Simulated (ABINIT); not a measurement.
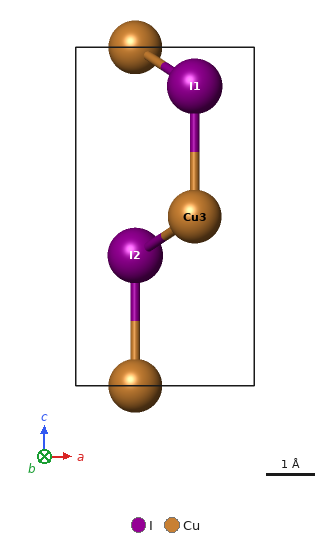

**Figure 1.** The structure as given in the input (ball-and-stick view of the cell of the calculation, along the b axis; atoms are numbered from 1 in the order of the input). Near neighbours in the crystal (not all of them lie inside the picture): I has 4 Cu at 2.62 to 2.73 Å; Cu has 4 I at 2.62 to 2.73 Å.

Berry calculation, with input and output: CuI

System: CuI (4 atoms in the cell).
Method: Kohn-Sham DFT of a periodic cell, AM05, PseudoDojo NC SR PBEsol v0.4.1 standard, no spin polarisation (ABINIT 10.8.3).

The structure derives from an entry of the Crystallography Open Database.

Input:
```
# Pseudopotentials
pp_dirpath "./"
pseudos "I.upf, Cu.upf"

# Structure
acell 8.1447195971 8.1447195971 13.3981582236
rprim
     1.0000000000     0.0000000000     0.0000000000
    -0.5000000000     0.8660254038     0.0000000000
     0.0000000000     0.0000000000     1.0000000000
ntypat 2
znucl 53 29
natom 4
typat 1 1 2 2
xred
            2/3            1/3   0.8850000000
            1/3            2/3   0.3850000000
            2/3            1/3            1/2
            1/3            2/3            0.0

# Plane-wave basis
ecut 42.0

# k points
kptopt 3
ngkpt 5 5 3
nshiftk 1
shiftk 0.0 0.0 0.0
istwfk *1

# Exchange and correlation
ixc -120135

# Bands and occupations
nband 26
occopt 1

# SCF cycle
nstep 80
diemac 6.0
tolvrs 1.0e-13

# Output
iomode 3
prteig 0
prtebands 0
prtwf 0
prtden 0

# Berry phase
berryopt -1
rfdir 1 1 1
```

Command:
```bash
abinit run.abi > log 2>&1
```

Log:
```
.Version 10.8.3 of ABINIT
 Symmetries : space group P6_3 m c (#186); Bravais hP (primitive hexag.)
================================================================================
 Values of the parameters that define the memory need of the present run
     intxc =       0    ionmov =       0      iscf =       7    lmnmax =       6
     lnmax =       6     mgfft =      80  mpssoang =       3    mqgrid =    3909
     natom =       4  nloc_mem =       1    nspden =       1   nspinor =       1
    nsppol =       1      nsym =      12    n1xccc =    2501    ntypat =       2
    occopt =       1   xclevel =       2
       mpw =       10024          nfft =      184320          nkpt =          75
================================================================================
================================================================================

--------------------------------------------------------------------------------
------------- Echo of variables that govern the present computation ------------
--------------------------------------------------------------------------------
 -outvars: echo values of preprocessed input variables --------
            acell      8.1447195971E+00  8.1447195971E+00  1.3398158224E+01 Bohr
              amu      1.26904470E+02  6.35460000E+01
         berryopt          -1
           diemac      6.00000000E+00
             ecut      4.20000000E+01 Hartree
                       outvar_i_n : Printing only first  50 k-points.
              ixc     -120135
                       outvar_i_n : Printing only first  50 k-points.
           kptopt           3
         kptrlatt        5    0    0      0    5    0      0    0    3
          kptrlen      4.01944747E+01
            natom           4
            nband          26
            ngfft          48      48      80
             nkpt          75
            nstep          80
             nsym          12
           ntypat           2
           prtden           0
        prtebands           0
           prteig           0
            prtwf           0
            rprim      1.0000000000E+00  0.0000000000E+00  0.0000000000E+00
                      -5.0000000000E-01  8.6602540380E-01  0.0000000000E+00
                       0.0000000000E+00  0.0000000000E+00  1.0000000000E+00
          spgroup         186
           tolvrs      1.00000000E-13
            typat      1  1  2  2
                       outvars : Printing only first  50 k-points.
           xangst      2.1549999985E+00  1.2441898293E+00  6.2746499957E+00
                       7.2665733311E-17  2.4883796586E+00  2.7296499981E+00
                       2.1549999985E+00  1.2441898293E+00  3.5449999976E+00
                       7.2665733311E-17  2.4883796586E+00  0.0000000000E+00
            xcart      4.0723597985E+00  2.3511780260E+00  1.1857370028E+01
                       1.3731833470E-16  4.7023560519E+00  5.1582909161E+00
                       4.0723597985E+00  2.3511780260E+00  6.6990791118E+00
                       1.3731833470E-16  4.7023560519E+00  0.0000000000E+00
             xred      6.6666666667E-01  3.3333333333E-01  8.8500000000E-01
                       3.3333333333E-01  6.6666666667E-01  3.8500000000E-01
                       6.6666666667E-01  3.3333333333E-01  5.0000000000E-01
                       3.3333333333E-01  6.6666666667E-01  0.0000000000E+00
            znucl       53.00000   29.00000

================================================================================

 chkinp: Checking input parameters for consistency.

================================================================================
== DATASET  1 ==================================================================

--- !DatasetInfo
iteration_state: {dtset: 1, }
dimensions: {natom: 4, nkpt: 75, mband: 26, nsppol: 1, nspinor: 1, nspden: 1, mpw: 10024, }
cutoff_energies: {ecut:  42.0, pawecutdg:  -1.0, }
electrons: {nelect:   5.20000000E+01, charge:   0.00000000E+00, occopt:   1.00000000E+00, tsmear:   1.00000000E-02, }
meta: {optdriver: 0, ionmov: 0, optcell: 0, iscf: 7, paral_kgb: 0, }
...

 Real(R)+Recip(G) space primitive vectors, cartesian coordinates (Bohr,Bohr^-1):
 R(1)=  8.1447196  0.0000000  0.0000000  G(1)=  0.1227789  0.0708865  0.0000000
 R(2)= -4.0723598  7.0535341  0.0000000  G(2)=  0.0000000  0.1417729  0.0000000
 R(3)=  0.0000000  0.0000000 13.3981582  G(3)=  0.0000000  0.0000000  0.0746371
 Unit cell volume ucvol=  7.6971156E+02 bohr^3
 Angles (23,13,12)=  9.00000000E+01  9.00000000E+01  1.20000000E+02 degrees

 getcut: wavevector=  0.0000  0.0000  0.0000  ngfft=  48  48  80
         ecut(hartree)=     42.000   => boxcut(ratio)=   2.02011

--- Pseudopotential description ------------------------------------------------
- pspini: atom type   1  psp file is ./I.upf
  53.00000   7.00000  180301                  znucl, zion, pspdat
12 -116133 2 -1 1182                          pspcod,pspxc,lmax,lloc,mmax
     nproj     2     2     2

- pspini: atom type   2  psp file is ./Cu.upf
  29.00000  19.00000  180301                  znucl, zion, pspdat
12 -116133 2 -1 1492                          pspcod,pspxc,lmax,lloc,mmax
     nproj     2     2     2

   4.13683686E+03                                ecore*ucvol(ha*bohr**3)
--------------------------------------------------------------------------------

  initberry: for direction 1, nkstr =   5, nstr =     15
  initberry: for direction 2, nkstr =   5, nstr =     15
  initberry: for direction 3, nkstr =   3, nstr =     25

================================================================================

--- !BeginCycle
iteration_state: {dtset: 1, }
solver: {iscf: 7, nstep: 80, nline: 4, wfoptalg: 0, }
tolerances: {tolvrs: 1.00E-13, }
...

     iter   Etot(hartree)      deltaE(h)  residm     vres2
 ETOT  1  -370.71339812123    -3.707E+02 1.272E-01 1.203E+05
 ETOT  2  -366.81133200391     3.902E+00 3.080E+00 2.596E+05
 ETOT  3  -397.89589228962    -3.108E+01 1.589E-01 4.305E+04
 ETOT  4  -402.36756810619    -4.472E+00 4.011E-02 1.577E+04
 ETOT  5  -403.04076638877    -6.732E-01 1.691E-02 1.051E+04
 ETOT  6  -403.91450246454    -8.737E-01 8.486E-03 4.433E+03
 ETOT  7  -404.04118472786    -1.267E-01 1.720E-04 3.523E+03
 ETOT  8  -404.44478513514    -4.036E-01 1.613E-03 9.251E+02
 ETOT  9  -404.46026222950    -1.548E-02 4.509E-05 8.317E+02
 ETOT 10  -404.55688040378    -9.662E-02 4.684E-03 1.811E+02
 ETOT 11  -404.50287268353     5.401E-02 5.990E-04 4.144E+02
 ETOT 12  -404.53871489105    -3.584E-02 8.551E-05 2.577E+02
 ETOT 13  -404.59464807393    -5.593E-02 2.210E-04 1.397E+01
 ETOT 14  -404.59764406462    -2.996E-03 1.495E-04 3.258E+00
 ETOT 15  -404.59762038759     2.368E-05 3.167E-05 4.315E+00
 ETOT 16  -404.59722882106     3.916E-04 2.450E-06 5.263E+00
 ETOT 17  -404.59837800661    -1.149E-03 1.110E-05 3.828E-02
 ETOT 18  -404.59834373982     3.427E-05 2.841E-06 2.215E-01
 ETOT 19  -404.59839519122    -5.145E-05 4.001E-07 4.749E-03
 ETOT 20  -404.59839607222    -8.810E-07 6.291E-08 1.064E-03
 ETOT 21  -404.59839639766    -3.254E-07 7.752E-09 5.972E-05
 ETOT 22  -404.59839641319    -1.553E-08 7.849E-09 4.590E-06
 ETOT 23  -404.59839641378    -5.942E-10 5.767E-10 1.218E-06
 ETOT 24  -404.59839641393    -1.517E-10 6.318E-10 4.921E-07
 ETOT 25  -404.59839641404    -1.099E-10 7.237E-11 5.110E-09
 ETOT 26  -404.59839641403     9.663E-12 1.386E-10 1.779E-09
 ETOT 27  -404.59839641404    -5.912E-12 1.637E-11 8.768E-10
 ETOT 28  -404.59839641405    -1.495E-11 3.417E-11 2.460E-11
 ETOT 29  -404.59839641408    -2.251E-11 3.814E-12 1.023E-11
 ETOT 30  -404.59839641408    -6.253E-12 8.272E-12 3.967E-13
 ETOT 31  -404.59839641405     2.757E-11 8.836E-13 3.874E-13
 ETOT 32  -404.59839641406    -8.242E-12 1.651E-12 3.701E-13
 ETOT 33  -404.59839641405     9.891E-12 1.850E-13 6.017E-13
 ETOT 34  -404.59839641406    -3.467E-12 4.484E-13 6.207E-13
 ETOT 35  -404.59839641407    -1.171E-11 5.144E-14 7.326E-13
 ETOT 36  -404.59839641407     2.444E-12 1.141E-13 6.246E-13
 ETOT 37  -404.59839641406     1.648E-12 1.272E-14 2.909E-13
 ETOT 38  -404.59839641409    -2.132E-11 2.835E-14 1.796E-13
 ETOT 39  -404.59839641410    -1.461E-11 3.132E-15 4.896E-14

 At SCF step   39       vres2   =  4.90E-14 < tolvrs=  1.00E-13 =>converged.

 Computing the polarization (Berry phase) for reciprocal vector:
  0.20000  0.00000  0.00000 (in reduced coordinates)
  0.02456  0.01418  0.00000 (in cartesian coordinates - atomic units)
 Number of strings:    15
 Number of k points in string:    5

 Summary of the results
 Electronic Berry phase    -4.736730935E-10
            Ionic phase    -2.664535259E-15
            Total phase    -4.736757580E-10
    Remapping in [-1,1]    -4.736757580E-10

           Polarization    -4.340701479E-12 (a.u. of charge)/bohr^2
           Polarization    -2.483522207E-10 C/m^2

 Computing the polarization (Berry phase) for reciprocal vector:
  0.00000  0.20000  0.00000 (in reduced coordinates)
  0.00000  0.02835  0.00000 (in cartesian coordinates - atomic units)
 Number of strings:    15
 Number of k points in string:    5

 Summary of the results
 Electronic Berry phase    -2.338537779E-09
            Ionic phase    -4.440892099E-15
            Total phase    -2.338542220E-09
    Remapping in [-1,1]    -2.338542220E-09

           Polarization    -2.143008905E-11 (a.u. of charge)/bohr^2
           Polarization    -1.226117537E-09 C/m^2

 Computing the polarization (Berry phase) for reciprocal vector:
  0.00000  0.00000  0.33333 (in reduced coordinates)
  0.00000  0.00000  0.02488 (in cartesian coordinates - atomic units)
 Number of strings:    25
 Number of k points in string:    3

 Summary of the results
 Electronic Berry phase     8.341456582E-01
            Ionic phase     3.900000000E-01
            Total phase     1.224145658E+00
    Remapping in [-1,1]    -7.758543418E-01

           Polarization    -1.350508397E-02 (a.u. of charge)/bohr^2
           Polarization    -7.726902232E-01 C/m^2

 Polarization in cartesian coordinates (a.u.):
 (the sum of the electronic and ionic Berry phase has been folded into [-1, 1])
     Electronic berry phase:        0.736046204E-11  -0.214300484E-10   0.145197449E-01
     Ionic:                        -0.469913963E-17  -0.406957430E-16   0.678862315E-02
     Total:                         0.736045734E-11  -0.214300890E-10  -0.135050840E-01

 Polarization in cartesian coordinates (C/m^2):
 (the sum of the electronic and ionic Berry phase has been folded into [-1, 1])
     Electronic berry phase:        0.421127116E-09  -0.122611521E-08   0.830743814E+00
     Ionic:                        -0.268860176E-15  -0.232839742E-14   0.388409487E+00
     Total:                         0.421126847E-09  -0.122611754E-08  -0.772690223E+00

 Cartesian components of stress tensor (hartree/bohr^3)
  sigma(1 1)=  8.66283765E-05  sigma(3 2)=  0.00000000E+00
  sigma(2 2)=  8.66283763E-05  sigma(3 1)=  0.00000000E+00
  sigma(3 3)=  1.11628755E-04  sigma(2 1)=  0.00000000E+00

--- !ResultsGS
iteration_state: {dtset: 1, }
comment   : Summary of ground state results
lattice_vectors:
- [  8.1447196,   0.0000000,   0.0000000, ]
- [ -4.0723598,   7.0535341,   0.0000000, ]
- [  0.0000000,   0.0000000,  13.3981582, ]
lattice_lengths: [   8.14472,    8.14472,   13.39816, ]
lattice_angles: [ 90.000,  90.000, 120.000, ] # degrees, (23, 13, 12)
lattice_volume:   7.6971156E+02
convergence: {deltae: -1.461E-11, res2:  4.896E-14, residm:  3.132E-15, diffor: null, }
etotal    :  -4.04598396E+02
entropy   :   0.00000000E+00
fermie    :   1.35243834E-01
cartesian_stress_tensor: # hartree/bohr^3
- [  8.66283765E-05,   0.00000000E+00,   0.00000000E+00, ]
- [  0.00000000E+00,   8.66283763E-05,   0.00000000E+00, ]
- [  0.00000000E+00,   0.00000000E+00,   1.11628755E-04, ]
pressure_GPa:  -2.7939E+00
xred      :
- [  6.6667E-01,   3.3333E-01,   8.8500E-01,  I]
- [  3.3333E-01,   6.6667E-01,   3.8500E-01,  I]
- [  6.6667E-01,   3.3333E-01,   5.0000E-01, Cu]
- [  3.3333E-01,   6.6667E-01,   0.0000E+00, Cu]
cartesian_forces: # hartree/bohr
- [  0.00000000E+00,   0.00000000E+00,  -2.53927255E-03, ]
- [  5.28960182E-28,   3.05395303E-28,  -2.53927255E-03, ]
- [ -7.93440272E-28,   7.63488258E-28,   2.53927255E-03, ]
- [  2.64480091E-28,  -1.06888356E-27,   2.53927255E-03, ]
force_length_stats: {min:   2.53927255E-03, max:   2.53927255E-03, mean:   2.53927255E-03, }
...

 Integrated electronic density in atomic spheres:
 ------------------------------------------------
 Atom  Sphere_radius  Integrated_density
    1        2.00000          2.85788360
    2        2.00000          2.85788360
    3        2.00000         17.35541715
    4        2.00000         17.35541715
================================================================================

 ----iterations are completed or convergence reached----

 Mean square residual over all n,k,spin=   24.389E-19; max=  31.319E-16
 reduced coordinates (array xred) for    4 atoms
       0.666666666667      0.333333333333      0.885000000000
       0.333333333333      0.666666666667      0.385000000000
       0.666666666667      0.333333333333      0.500000000000
       0.333333333333      0.666666666667      0.000000000000
 rms dE/dt=  1.9642E-02; max dE/dt=  3.4020E-02; dE/dt below (all hartree)
    1       0.000000000000      0.000000000000      0.034019675883
    2      -0.000000000000      0.000000000000      0.034019675883
    3       0.000000000000     -0.000000000000     -0.034023474928
    4       0.000000000000      0.000000000000     -0.034023474928

 cartesian coordinates (angstrom) at end:
    1      2.15499999852821     1.24418982927626     6.27464999574474
    2      0.00000000000000     2.48837965855253     2.72964999814884
    3      2.15499999852821     1.24418982927626     3.54499999759590
    4      0.00000000000000     2.48837965855253     0.00000000000000

 cartesian forces (hartree/bohr) at end:
    1      0.00000000000000     0.00000000000000    -0.00253927255060
    2      0.00000000000000     0.00000000000000    -0.00253927255060
    3     -0.00000000000000     0.00000000000000     0.00253927255060
    4      0.00000000000000    -0.00000000000000     0.00253927255060
 frms,max,avg= 1.4660497E-03 2.5392726E-03   0.000E+00  0.000E+00  1.418E-07 h/b

 cartesian forces (eV/Angstrom) at end:
    1      0.00000000000000     0.00000000000000    -0.13057464452640
    2      0.00000000000000     0.00000000000000    -0.13057464452640
    3     -0.00000000000000     0.00000000000000     0.13057464452640
    4      0.00000000000000    -0.00000000000000     0.13057464452640
 frms,max,avg= 7.5387306E-02 1.3057464E-01   0.000E+00  0.000E+00  7.290E-06 e/A
 length scales=  8.144719597100  8.144719597100 13.398158223600 bohr
              =  4.309999997056  4.309999997056  7.089999995192 angstroms
 Fermi (or HOMO) energy (hartree) =   0.13524   Average Vxc (hartree)=  -0.33117
 Eigenvalues (hartree) for nkpt=  75  k points:
 kpt#   1, nband= 26, wtk=  0.01333, kpt=  0.0000  0.0000  0.0000 (reduced coord)
  -3.94798   -3.94798   -2.38948   -2.38948   -2.38948   -2.38948   -2.38876   -2.38876
  -0.37851   -0.36017   -0.06318   -0.00014   -0.00014    0.00178    0.00178    0.00841
   0.06780    0.06780    0.07189    0.07189    0.07425    0.11328    0.11328    0.12943
   0.13524    0.13524
 prteigrs : prtvol=0 or 1, do not print more k-points.

--- !EnergyTerms
iteration_state     : {dtset: 1, }
comment             : Components of total free energy in Hartree
kinetic             :  1.80980524927824E+02
hartree             :  1.84791573455022E+02
xc                  : -5.39519548781114E+01
Ewald energy        : -1.81031037003180E+02
psp_core            :  5.37452870178107E+00
local_psp           : -4.77419339253274E+02
non_local_psp       : -6.33426923641621E+01
total_energy        : -4.04598396414100E+02
total_energy_eV     : -1.10096832393286E+04
band_energy         : -4.44769695187422E+01
...

 Cartesian components of stress tensor (hartree/bohr^3)
  sigma(1 1)=  8.66283765E-05  sigma(3 2)=  0.00000000E+00
  sigma(2 2)=  8.66283763E-05  sigma(3 1)=  0.00000000E+00
  sigma(3 3)=  1.11628755E-04  sigma(2 1)=  0.00000000E+00

-Cartesian components of stress tensor (GPa)         [Pressure= -2.7939E+00 GPa]
- sigma(1 1)=  2.54869483E+00  sigma(3 2)=  0.00000000E+00
- sigma(2 2)=  2.54869482E+00  sigma(3 1)=  0.00000000E+00
- sigma(3 3)=  3.28423136E+00  sigma(2 1)=  0.00000000E+00

== END DATASET(S) ==============================================================
================================================================================

 -outvars: echo values of variables after computation  --------
            acell      8.1447195971E+00  8.1447195971E+00  1.3398158224E+01 Bohr
           etotal     -4.0459839641E+02
            fcart      0.0000000000E+00  0.0000000000E+00 -2.5392725506E-03
                       5.2896018159E-28  3.0539530322E-28 -2.5392725506E-03
                      -7.9344027238E-28  7.6348825806E-28  2.5392725506E-03
                       2.6448009079E-28 -1.0688835613E-27  2.5392725506E-03
            rprim      1.0000000000E+00  0.0000000000E+00  0.0000000000E+00
                      -5.0000000000E-01  8.6602540380E-01  0.0000000000E+00
                       0.0000000000E+00  0.0000000000E+00  1.0000000000E+00
           strten      8.6628376534E-05  8.6628376280E-05  1.1162875504E-04
                       0.0000000000E+00  0.0000000000E+00  0.0000000000E+00
           xangst      2.1549999985E+00  1.2441898293E+00  6.2746499957E+00
                       7.2665733311E-17  2.4883796586E+00  2.7296499981E+00
                       2.1549999985E+00  1.2441898293E+00  3.5449999976E+00
                       7.2665733311E-17  2.4883796586E+00  0.0000000000E+00
             xred      6.6666666667E-01  3.3333333333E-01  8.8500000000E-01
                       3.3333333333E-01  6.6666666667E-01  3.8500000000E-01
                       6.6666666667E-01  3.3333333333E-01  5.0000000000E-01
                       3.3333333333E-01  6.6666666667E-01  0.0000000000E+00
 Calculation completed.
```

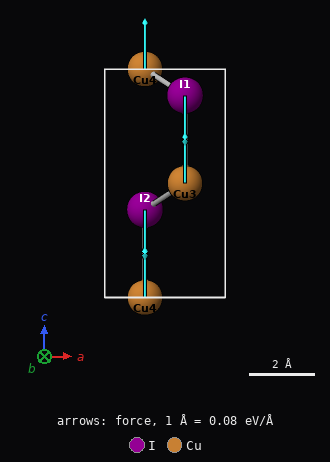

**Figure 2.** Forces on the atoms as teal arrows (ball-and-stick view of the cell of the calculation, along the b axis; atoms are numbered from 1 in the order of the input). The largest act on I1, I2 (0.13 eV/Å); Cu3, Cu4 (0.13 eV/Å). The geometry is not a stationary point of this energy.

Key numbers:

- outcome: converged
- space group (tolerance 0.01 Å): P6₃mc (186)
- electrons treated: 52
- free energy: −11009.6832 eV
- Fermi energy of the self-consistent step: 3.680 eV
- pressure: −2.79 GPa
- largest force (length of the vector): 0.131 eV/Å
- hardware: 1 thread of Arm Neoverse V1, 24 GiB of memory available, shared host
- wall time: 38 min
- peak memory: 0.44 GiB
